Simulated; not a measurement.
# Magnetic state of MnNiGe from several starts

Wanted: the moments of MnNiGe and the energy of each order that was tried.

Calculated with an electronic-structure code; LDA; plane-wave spin-polarised DFT, collinear, default PAW files, self-consistent single point.

### 1. The starting structure

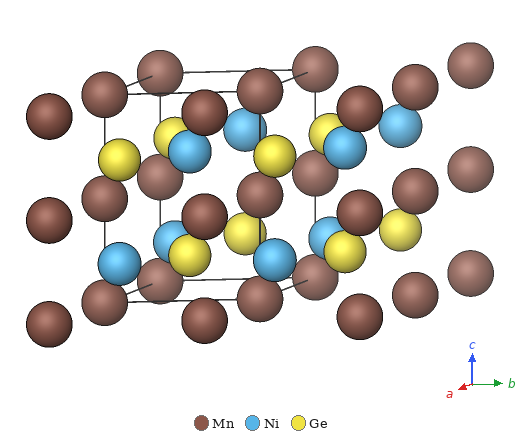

The starting structure, seen slightly off an axis (manganese brown, nickel blue, germanium yellow). 2×2×1 cells are drawn. Some periodic images of atoms are drawn too.

Structure file:

```cif
data_structure
_symmetry_space_group_name_H-M 'P6_3/mmc'
_symmetry_Int_Tables_number 194
_cell_length_a 4.0365
_cell_length_b 4.0365
_cell_length_c 5.3904
_cell_angle_alpha 90.000
_cell_angle_beta 90.000
_cell_angle_gamma 120.000
_cell_volume 76.06
loop_
_atom_site_label
_atom_site_type_symbol
_atom_site_symmetry_multiplicity
_atom_site_Wyckoff_symbol
_atom_site_fract_x
_atom_site_fract_y
_atom_site_fract_z
_atom_site_occupancy
Mn1 Mn 2 a 0.00000 0.00000 0.50000 1
Ni1 Ni 2 d 0.33333 0.66667 0.75000 1
Ge1 Ge 2 c 0.66667 0.33333 0.75000 1
```

### 2. Run 1 (ferro ++++)

The first start has every moment pointing the same way.

Input file input.yaml:

```yaml
crystal:
  lattice:
    - [4.0365202389, 0.0, 0.0]
    - [-2.0182601194, 3.4957290698, 0.0]
    - [0.0, 0.0, 5.3904106]
  atoms:
    - { symbol: Mn, position: [0.0, 0.0, 0.5], spin: 3.5 }
    - { symbol: Mn, position: [0.0, 0.0, 0.0], spin: 3.5 }
    - { symbol: Ni, position: [0.33333333, 0.66666667, 0.75], spin: 1.0 }
    - { symbol: Ni, position: [0.66666667, 0.33333333, 0.25], spin: 1.0 }
    - { symbol: Ge, position: [0.66666667, 0.33333333, 0.75] }
    - { symbol: Ge, position: [0.33333333, 0.66666667, 0.25] }
magnetization:
  spin_polarized: true
kpoints:
  mp_grid: { grid: [10, 10, 6] }
hamiltonian:
  xc: lda
scf:
  occupations: { method: fermi_dirac, width: 0.1 }
  lower_state_search: "off"
checkpoint:
  write: ground.run
  compress: false
  write_wavefunctions: false
  write_every: 100000
```

Run with:

```bash
$ dft run input.yaml --threads 4 --pin off --max-ram 8192MiB --backend cpu --events-out ev --progress --plain --runs-dir out
```

Numbers of over 12 decimals in the logs are rounded to 6 here.

The log of the run:

```text
Engine: dft, aarch64-unknown-linux-gnu
Pseudopotentials: kind: paw
Pseudopotential: Mn, paw, valence charge 15, recommended cutoff 420 eV (normal), Mn.paw
Pseudopotential: Ni, paw, valence charge 18, recommended cutoff 420 eV (normal), Ni.paw
Pseudopotential: Ge, paw, valence charge 14, recommended cutoff 420 eV (normal), Ge.paw
Functional definition: SPW92
  exchange = slater_x
  correlation = pw_c
Crystal: 6 atoms, lattice volume = 76.062 Å³
Basis set: ecut = 420 eV, 1483 PW (Γ)
Bands: 62, of which v1, the nominal top of the filled ones, is band 47 counted from 1 (46 counted from 0)
Symmetry: 24 space group operations
Space group: P63/mmc (ITA 194), of the structure as read, at distance tolerance 4.2e-5 Å
Magnetic group: BNS 194.263 (UNI 1493), of the structure as read, at distance tolerance 4.2e-5 Å
k-points: 56 of 600
Non-local potential: Mn, projectors of the file, l = 0: 3, l = 1: 2, l = 2: 3, l = 3: 1
Non-local potential: Ni, projectors of the file, l = 0: 3, l = 1: 2, l = 2: 3, l = 3: 1
Non-local potential: Ge, projectors of the file, l = 0: 2, l = 1: 2, l = 2: 3, l = 3: 1
PAW form: soft (Blöchl's): semilocal exchange-correlation on the pseudo side does not see the compensation charge
PAW frozen core: Mn, regenerated for the run's functional, and the local potential with it (the file was generated under x = pbe(κ = 0.804, μ = 0.219515), c = pbe(β = 0.066725))
PAW frozen core: Ni, regenerated for the run's functional, and the local potential with it (the file was generated under x = pbe(κ = 0.804, μ = 0.219515), c = pbe(β = 0.066725))
PAW frozen core: Ge, regenerated for the run's functional, and the local potential with it (the file was generated under x = pbe(κ = 0.804, μ = 0.219515), c = pbe(β = 0.066725))
PAW one-centre angular grid: Mn, 590 points (default); XC on 64 Gauss nodes
PAW one-centre angular grid: Ni, 590 points (default); XC on 64 Gauss nodes
PAW one-centre angular grid: Ge, 590 points (default); XC on 64 Gauss nodes
Initial density: superposition of atomic densities (chi_scale 0.1, normalization cell)
Starting moments: Σ|m| = 9 μB on 4 of 6 sites
Initial wavefunctions: pseudopotential atomic-orbital guess
Functional: x = slater, c = lda
SCF iter   1: F=—  HF=-27662.335039 eV  |F-HF|=—  |Δ(HF+E_count)|=         —  Δρ=1.06e-1 (↑3.97e-2 ↓1.06e-1)  dr2=8.88e0  dr2_m=2.34e0  M=6.323 μB ∫|m|=6.887 μB  β_m=0.30  ethr=3.10e-3  ⟨swp⟩=5.6  Hψ=21928  notcnv=0  defer=76
preconditioner: auto → Kerker (q_TF=auto, 2.826 Å⁻¹)  [metal: Δε(μ)=0.008 eV  Ē_g=14.819 eV  σ=0.100 eV  W_gap=0.02  n_scr=22 (ndim 8)  ℏωp=33.5 eV  f_vac=0.000  D(μ)=4.22/eV (n_scr^D=40)]
spin=Collinear: Kerker preconditioning applied to the charge; magnetization (m = ρ↑ − ρ↓) channel mixes plain (no charge-response kernel on spin).
SCF iter   2: F=—  HF=-27662.077660 eV  |F-HF|=—  |Δ(HF+E_count)|=   2.57e-1  Δρ=5.78e-2 (↑5.78e-2 ↓4.35e-2)  dr2=3.80e0  dr2_m=6.82e-1  M=6.403 μB ∫|m|=6.905 μB  β_m=0.30  ethr=3.10e-3  ⟨swp⟩=2.9  Hψ=11571  notcnv=0  defer=428
SCF iter   3: F=—  HF=-27661.906347 eV  |F-HF|=—  |Δ(HF+E_count)|=   1.71e-1  Δρ=4.77e-2 (↑2.78e-2 ↓4.77e-2)  dr2=1.64e0  dr2_m=7.55e-1  M=6.113 μB ∫|m|=6.725 μB  β_m=0.30  ethr=3.10e-3  ⟨swp⟩=2.2  Hψ=9778  notcnv=0  defer=415
SCF iter   4: F=—  HF=-27661.685330 eV  |F-HF|=—  |Δ(HF+E_count)|=   2.21e-1  Δρ=2.68e-2 (↑2.68e-2 ↓2.01e-2)  dr2=1.46e-1  dr2_m=3.48e-1  M=6.083 μB ∫|m|=6.685 μB  β_m=0.30  ethr=1.75e-3  ⟨swp⟩=2.0  Hψ=8739  notcnv=0  defer=406
SCF iter   5: F=—  HF=-27661.698481 eV  |F-HF|=—  |Δ(HF+E_count)|=   1.32e-2  Δρ=2.22e-2 (↑2.22e-2 ↓1.47e-2)  dr2=8.32e-2  dr2_m=2.21e-1  M=6.001 μB ∫|m|=6.618 μB  β_m=0.30  ethr=1.56e-4  ⟨swp⟩=2.0  Hψ=10840  notcnv=0  defer=389
SCF iter   6: F=—  HF=-27661.723523 eV  |F-HF|=—  |Δ(HF+E_count)|=   2.50e-2  Δρ=1.63e-2 (↑1.63e-2 ↓1.37e-2)  dr2=8.41e-3  dr2_m=1.55e-1  M=5.916 μB ∫|m|=6.549 μB  β_m=0.30  ethr=8.86e-5  ⟨swp⟩=2.1  Hψ=8884  notcnv=0  defer=389
SCF iter   7: F=—  HF=-27661.736116 eV  |F-HF|=—  |Δ(HF+E_count)|=   1.26e-2  Δρ=1.25e-2 (↑1.25e-2 ↓1.21e-2)  dr2=1.08e-3  dr2_m=1.05e-1  M=5.851 μB ∫|m|=6.493 μB  β_m=0.30  ethr=8.95e-6  ⟨swp⟩=2.0  Hψ=8683  notcnv=0  defer=389
SCF iter   8: F=—  HF=-27661.745398 eV  |F-HF|=—  |Δ(HF+E_count)|=   9.28e-3  Δρ=1.05e-2 (↑9.89e-3 ↓1.05e-2)  dr2=8.78e-4  dr2_m=7.23e-2  M=5.796 μB ∫|m|=6.443 μB  β_m=0.30  ethr=1.15e-6  ⟨swp⟩=2.0  Hψ=11051  notcnv=0  defer=389
SCF iter   9: F=—  HF=-27661.751579 eV  |F-HF|=—  |Δ(HF+E_count)|=   6.18e-3  Δρ=8.49e-3 (↑8.17e-3 ↓8.49e-3)  dr2=1.42e-4  dr2_m=4.83e-2  M=5.752 μB ∫|m|=6.401 μB  β_m=0.30  ethr=9.34e-7  ⟨swp⟩=2.0  Hψ=11520  notcnv=0  defer=389
Mixer restart at iter 9: flushing history
spin-set hold released at iteration 9 (site moments contracting): the magnetisation degrees of freedom join the quasi-Newton model from the next iteration; the mixer history was flushed
[...]
SCF iter  11: F=—  HF=-27661.766471 eV  |F-HF|=—  |Δ(HF+E_count)|=   1.11e-2  Δρ=5.32e-3 (↑5.32e-3 ↓4.86e-3)  dr2=5.91e-2  dr2_m=2.86e-3  M=5.585 μB ∫|m|=6.226 μB  β_m=0.42  ethr=1.51e-7  ⟨swp⟩=3.0  Hψ=14003  notcnv=0  defer=389
SCF iter  12: F=—  HF=-27661.763482 eV  |F-HF|=—  |Δ(HF+E_count)|=   2.99e-3  Δρ=8.95e-4 (↑8.49e-4 ↓8.95e-4)  dr2=1.68e-4  dr2_m=4.73e-4  M=5.522 μB ∫|m|=6.166 μB  β_m=0.70  ethr=1.51e-7  ⟨swp⟩=3.0  Hψ=13752  notcnv=0  defer=389
SCF iter  13: F=—  HF=-27661.763779 eV  |F-HF|=—  |Δ(HF+E_count)|=   2.97e-4  Δρ=8.88e-4 (↑6.48e-4 ↓8.88e-4)  dr2=7.45e-4  dr2_m=2.04e-4  M=5.514 μB ∫|m|=6.150 μB  β_m=0.85  ethr=1.51e-7  ⟨swp⟩=2.0  Hψ=12180  notcnv=0  defer=386
SCF iter  14: F=—  HF=-27661.763938 eV  |F-HF|=—  |Δ(HF+E_count)|=   1.60e-4  Δρ=7.84e-4 (↑7.84e-4 ↓6.44e-4)  dr2=9.46e-4  dr2_m=6.54e-6  M=5.506 μB ∫|m|=6.139 μB  β_m=0.66  ethr=1.51e-7  ⟨swp⟩=2.0  Hψ=12095  notcnv=0  defer=386
SCF iter  15: F=—  HF=-27661.763793 eV  |F-HF|=—  |Δ(HF+E_count)|=   1.45e-4  Δρ=2.79e-4 (↑2.79e-4 ↓1.62e-4)  dr2=8.98e-5  dr2_m=6.09e-6  M=5.503 μB ∫|m|=6.135 μB  β_m=0.83  ethr=1.51e-7  ⟨swp⟩=2.0  Hψ=11617  notcnv=0  defer=381
SCF iter  16: F=—  HF=-27661.763788 eV  |F-HF|=—  |Δ(HF+E_count)|=   5.32e-6  Δρ=3.54e-5 (↑1.75e-5 ↓3.54e-5)  dr2=1.96e-6  dr2_m=1.14e-7  M=5.501 μB ∫|m|=6.132 μB  β_m=0.91  ethr=9.55e-8  ⟨swp⟩=1.5  Hψ=7154  notcnv=0  defer=381
SCF iter  17: F=—  HF=-27661.763788 eV  |F-HF|=—  |Δ(HF+E_count)|=   2.59e-7  Δρ=4.95e-5 (↑3.79e-5 ↓4.95e-5)  dr2=4.86e-6  dr2_m=3.24e-8  M=5.501 μB ∫|m|=6.132 μB  β_m=0.91  ethr=2.08e-9  ⟨swp⟩=1.9  Hψ=7706  notcnv=0  defer=381
iter 18 met the thresholds in force, and the SCF goes on: an eigenvalue changes by 1.08 meV, over its tolerance of 0.50 meV (output.eigenvalues, Limitations)
SCF iter  18: F=-27661.763788 eV  HF=-27661.763788 eV  |F-HF|=6.17e-8  |Δ(HF+E_count)|=   3.05e-7  Δρ=5.55e-6 (↑3.96e-6 ↓5.55e-6)  dr2=5.09e-8  dr2_m=5.40e-10  M=5.501 μB ∫|m|=6.132 μB  β_m=0.76  ethr=1.06e-10  ⟨swp⟩=2.0  Hψ=19220  notcnv=0
SCF iter  19: F=-27661.763788 eV  HF=-27661.763788 eV  |F-HF|=5.93e-10  |Δ(HF+E_count)|=   5.59e-9  Δρ=6.34e-7 (↑6.34e-7 ↓5.68e-7)  dr2=6.99e-10  dr2_m=5.03e-11  M=5.501 μB ∫|m|=6.132 μB  ethr=5.41e-11  ⟨swp⟩=1.2  Hψ=15166  notcnv=0
SCF 1 converged in 19 iterations: F = -27661.763788 eV  dr2 = 6.99e-10
  greatest PAW one-centre occupation: 1.002 electrons in one spin orbital (limit 2), on the Mn atom at site 1 (counted from 0), in its partial waves of l = 1
SCF converged after 19 iterations
an eigenvalue changed by more than its tolerance at an iteration that met the thresholds in force, so the SCF went on 1 time: the last check found none over its tolerance
Magnetization: 5.5006 μB (49.7503 up, 44.2497 down)
Absolute magnetization: 6.1339 μB (∫|ρ↑−ρ↓|, with the PAW one-centre terms)
Spin contamination: 0.2893 ħ² per cell (⟨S²⟩ above its minimum at these occupations)
Per-site moments (μB) at R_I (Å): [(2.687446, 1.110476), (2.687446, 1.110476), (0.115632, 0.961325), (0.115632, 0.961325), (-0.058062, 0.961325), (-0.058062, 0.961325)]
Free energy (F): -27661.763788 eV
Harris-Foulkes:  -27661.763788 eV  (|F-HF|=5.93e-10)
Internal energy: -27661.618918 eV  (E = F + TS)
E sigma→0 (E₀):  -27661.691353 eV
Entropy (-TS):   -0.144870 eV (-24.145 meV/atom)
Fermi energy:    16.507376 eV
--- Per-component energies (eV) ---
  E_band       = -1134.174202
  E_kinetic    = 1409.873910
  E_local      = -14744.214538  (includes V_loc(G=0)·N_el)
  E_nonlocal   = 2625.095915
  E_hartree    = 6261.499313
  E_xc         = -547.730156
  E_vxc        = -643.093066  (∫ρ·V_xc dr)
  E_paw        = -9506.365411  (= ΣΔE_a)
  E_vpaw       = -2304.834967  (= ΣTr[D̂ρ^β])
  E_aug_tail   = 0.001312  (compensation charges beyond the density's cutoff)
  E_ewald      = -13165.232063
  E_core_change = 5.452799  (= ΣΔE_core)
  E_smearing   = -0.144870  (= −TS)
  E_closure    = 0.000000  (closes the sum)
  Σ components = -27661.763788   (vs F -27661.763788, Δ=0.00e0)
```

The job ended after 14 s (4 threads of Arm Neoverse V2, shared host; peak memory 0.72 GiB; 53 s of CPU time).

Reading the cycles: dr2 is the Hartree energy of the density residual (eV), the measure of convergence; HF is the Harris–Foulkes estimate of the energy, which meets the free energy F at convergence.

Site moment by atom:

```tsv
atom	site moment (μB)
Mn1	2.69
Mn2	2.69
Ni3	0.12
Ni4	0.12
Ge5	-0.06
Ge6	-0.06
```

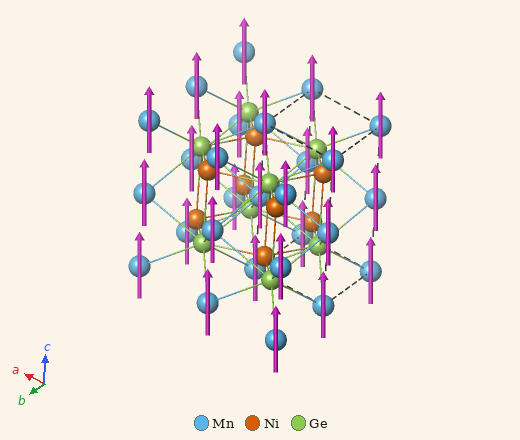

Site moment as arrows, the longest 2.69 μB. Up and down stand for the sign. Arrows give size and sign along the axis of quantisation, drawn up and down the page. Bonds to atoms that aren't drawn are left out. 2×2×1 cells are drawn. Some periodic images of atoms are drawn too.

The run ends ferromagnetic, with moments up to 2.69 μB; some typed moments fell under 0.15 μB.

### 3. Run 2 (antiferro +−+−)

Now an order with opposed moments, at the same cutoff and smearing.

input.yaml, the sections that differ from step 2:

```yaml
crystal:
  lattice:
    - [4.0365202389, 0.0, 0.0]
    - [-2.0182601194, 3.4957290698, 0.0]
    - [0.0, 0.0, 5.3904106]
  atoms:
    - { symbol: Mn, position: [0.0, 0.0, 0.5], spin: 3.5 }
    - { symbol: Mn, position: [0.0, 0.0, 0.0], spin: -3.5 }
    - { symbol: Ni, position: [0.33333333, 0.66666667, 0.75], spin: 1.0 }
    - { symbol: Ni, position: [0.66666667, 0.33333333, 0.25], spin: -1.0 }
    - { symbol: Ge, position: [0.66666667, 0.33333333, 0.75] }
    - { symbol: Ge, position: [0.33333333, 0.66666667, 0.25] }
# magnetization, kpoints, hamiltonian, scf, checkpoint: as in step 2
```

The log of the run:

```text
[...]
Crystal: 6 atoms, lattice volume = 76.062 Å³
Basis set: ecut = 420 eV, 1483 PW (Γ)
Bands: 62, of which v1, the nominal top of the filled ones, is band 47 counted from 1 (46 counted from 0)
Symmetry: 6 space group operations
[...]
k-points: 72 of 600 (time reversal used)
[...]
Starting moments: Σ|m| = 9 μB on 4 of 6 sites
Starting magnetic order: altermagnet, g-wave, bulk spin-momentum locking; spin-degenerate planes through Γ normal to [0 0 1], [1 -1 0], [1 2 0], [2 1 0] of the run's lattice
[...]
SCF iter   1: F=—  HF=-27662.348036 eV  |F-HF|=—  |Δ(HF+E_count)|=         —  Δρ=8.71e-2 (↑8.71e-2 ↓8.71e-2)  dr2=1.09e1  dr2_m=2.67e0  M=-0.000 μB ∫|m|=6.853 μB  β_m=0.30  ethr=3.10e-3  ⟨swp⟩=4.9  Hψ=27995  notcnv=0  defer=213
[...]
SCF iter  21: F=-27661.631941 eV  HF=-27661.631941 eV  |F-HF|=7.22e-8  |Δ(HF+E_count)|=   8.25e-8  Δρ=6.13e-6 (↑6.13e-6 ↓5.76e-6)  dr2=7.41e-8  dr2_m=2.71e-9  M=-0.000 μB ∫|m|=6.144 μB  ethr=1.06e-10  ⟨swp⟩=2.0  Hψ=20355  notcnv=0
SCF 1 converged in 21 iterations: F = -27661.631941 eV  dr2 = 7.41e-8
[...]
SCF converged after 21 iterations
Magnetization: -0.0000 μB (47.0000 up, 47.0000 down)
Absolute magnetization: 6.1789 μB (∫|ρ↑−ρ↓|, with the PAW one-centre terms)
[...]
Per-site moments (μB) at R_I (Å): [(2.815423, 1.110476), (-2.815435, 1.110476), (-5.225865568778006e-6, 0.961325), (-1.7222730711104528e-7, 0.961325), (-1.6460735080248014e-7, 0.961325), (-2.484581898536586e-7, 0.961325)]
Free energy (F): -27661.631941 eV
[...]
Internal energy: -27661.443377 eV  (E = F + TS)
E sigma→0 (E₀):  -27661.537659 eV
Entropy (-TS):   -0.188564 eV (-31.427 meV/atom)
Fermi energy:    16.578470 eV
[...]
```

It took 30 s on 4 threads; peak memory 0.8 GiB.

Site moment by atom:

```tsv
atom	site moment (μB)
Mn1	2.82
Mn2	-2.82
Ni3	0.00
Ni4	0.00
Ge5	0.00
Ge6	0.00
```

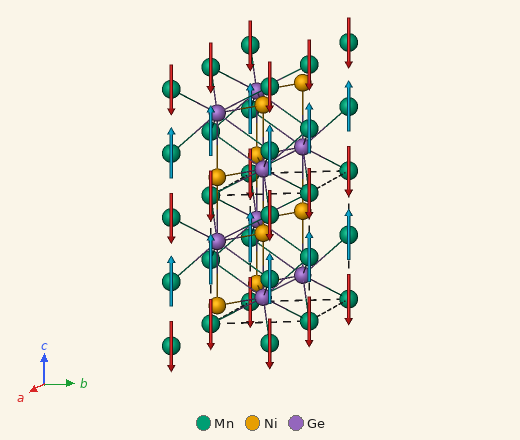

Site moment as arrows, the longest 2.82 μB. Up and down stand for the sign. Arrows give size and sign along the axis of quantisation, drawn up and down the page. The two directions have two colours. Bonds to atoms that aren't drawn are left out. 2×1×2 cells are drawn. Some periodic images of atoms are drawn too.

The run ends antiferromagnetic, with moments up to 2.82 μB; some typed moments fell under 0.15 μB, 22.0 meV an atom above the first run in free energy.

### 4. Start 3: antiferro q=(0,1/2,1/2) +−+−+−+−

Wavevectors q are in fractions of the reciprocal vectors of the first cell as typed.

The cell is doubled to 12 atoms to hold this order.

Input file input.yaml:

```yaml
crystal:
  lattice:
    - [4.0365202389, 0.0, 0.0]
    - [-4.0365202388, 6.9914581396, 0.0]
    - [-2.0182601194, 3.4957290698, 5.3904106]
  atoms:
    - { symbol: Mn, position: [0.0, 0.75, 0.5], spin: 3.5 }
    - { symbol: Mn, position: [0.0, 0.25, 0.5], spin: -3.5 }
    - { symbol: Mn, position: [0.0, 0.0, 0.0], spin: 3.5 }
    - { symbol: Mn, position: [0.0, 0.5, 0.0], spin: -3.5 }
    - { symbol: Ni, position: [0.33333333, 0.958333335, 0.75], spin: 1.0 }
    - { symbol: Ni, position: [0.33333333, 0.458333335, 0.75], spin: -1.0 }
    - { symbol: Ni, position: [0.66666667, 0.041666665, 0.25], spin: 1.0 }
    - { symbol: Ni, position: [0.66666667, 0.541666665, 0.25], spin: -1.0 }
    - { symbol: Ge, position: [0.66666667, 0.791666665, 0.75] }
    - { symbol: Ge, position: [0.66666667, 0.291666665, 0.75] }
    - { symbol: Ge, position: [0.33333333, 0.208333335, 0.25] }
    - { symbol: Ge, position: [0.33333333, 0.708333335, 0.25] }
magnetization:
  spin_polarized: true
kpoints:
  mp_grid: { grid: [9, 9, 9] }
hamiltonian:
  xc: lda
scf:
  occupations: { method: fermi_dirac, width: 0.1 }
  lower_state_search: "off"
checkpoint:
  write: ground.run
  compress: false
  write_wavefunctions: false
  write_every: 100000
```

The log of the run:

```text
[...]
Crystal: 12 atoms, lattice volume = 152.124 Å³
Basis set: ecut = 420 eV, 2959 PW (Γ)
Bands: 124, of which v1, the nominal top of the filled ones, is band 94 counted from 1 (93 counted from 0)
Symmetry: 2 space group operations
[...]
k-points: 205 of 729 (time reversal used)
[...]
Starting moments: Σ|m| = 18 μB on 8 of 12 sites
[...]
Free energy (F): -55323.274544 eV
[...]
Internal energy: -55322.943854 eV  (E = F + TS)
E sigma→0 (E₀):  -55323.109199 eV
Entropy (-TS):   -0.330690 eV (-27.557 meV/atom)
Fermi energy:    16.531121 eV
[...]
[key lines of the parts left out:]
SCF converged after 23 iterations
Magnetization: 0.0000 μB (94.0000 up, 94.0000 down)
```

Run time: 3.5 min. Hardware: 4 threads; peak memory 3.9 GiB.

Site moment by atom:

```tsv
atom	site moment (μB)
Mn1	2.76
Mn2	-2.76
Mn3	2.76
Mn4	-2.76
Ni5	0.00
Ni6	0.00
Ni7	0.01
Ni8	-0.01
Ge9	0.00
Ge10	0.00
Ge11	0.01
Ge12	-0.01
```

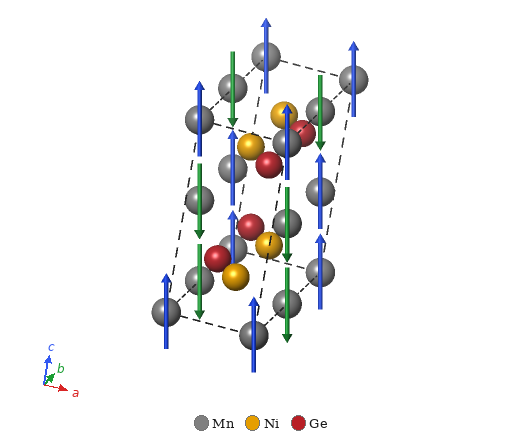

Site moment as arrows, the longest 2.76 μB. Up and down stand for the sign. Arrows give size and sign along the axis of quantisation, drawn up and down the page. The two directions have two colours. Some periodic images of atoms are drawn too.

The run ends antiferromagnetic, with moments up to 2.76 μB; some typed moments fell under 0.15 μB, 21.1 meV an atom above the first run in free energy.

[end of part 1 of 2]

[Logs and program files are shortened in this print: banners, set-up blocks, solver, clock and traceback lines can be left out without a mark of their own.]

[Logs are printed without paths, hosts, clocks, repeated set-up lines and the standing remarks that a program may print on its own settings, such as how far it seeks lower states.]

[Hosts, paths, dates, database ids (printed as entryN), source tags and the programs' standing remarks are cut or masked in the printed files.]

[Where a cell is said to come from a database of computed structures, the database is the Materials Project.]
